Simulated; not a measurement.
# Electron bands of Bi₂Se₃

Paraguanajuatite (Bi₂Se₃), trigonal, space group R3̄m (No. 166), a = 4.143 Å and c = 28.636 Å. The plot shows bands taken from an LDA calculation by the program (a plane-wave cutoff of 420 eV and 12 × 12 × 12 k-points). Dots are the computed points. Zero is the top of the valence band.

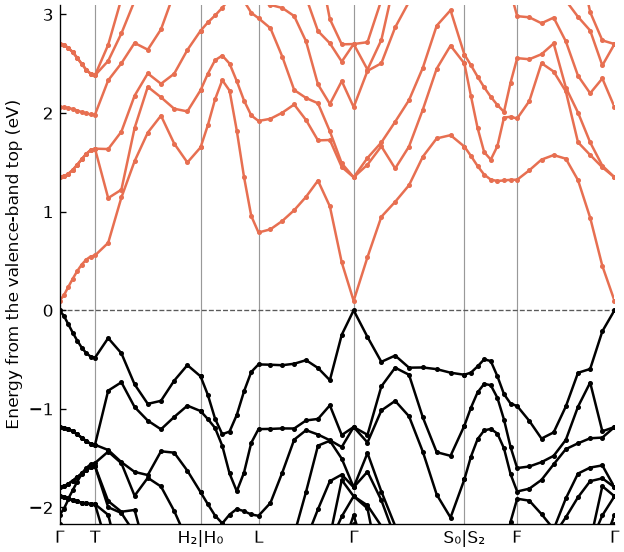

## Exercises

1. Where on the path is the highest filled state?
2. Where does the lowest empty state lie?
3. Is the gap on this path direct, and how large is it?

## Answers

1. At Γ.
2. At Γ.
3. Direct, 0.10 eV.

The run leaves out spin–orbit coupling, which for Bi splits and shifts bands noticeably.

Wall times of the underlying runs (LDA, Bi2Se3, 5 atoms, k-mesh 12×12×12, cutoff 420 eV), all on 4 threads of Intel Xeon Platinum 8259CL at 2.50GHz (Skylake/Cascade Lake), shared host:

| run | dense mesh | wall time |
| --- | --- | --- |
| SCF | – | 18 s |
| SCF, dense-mesh levels and bands, from a saved state | 12×12×12 | 26 s |
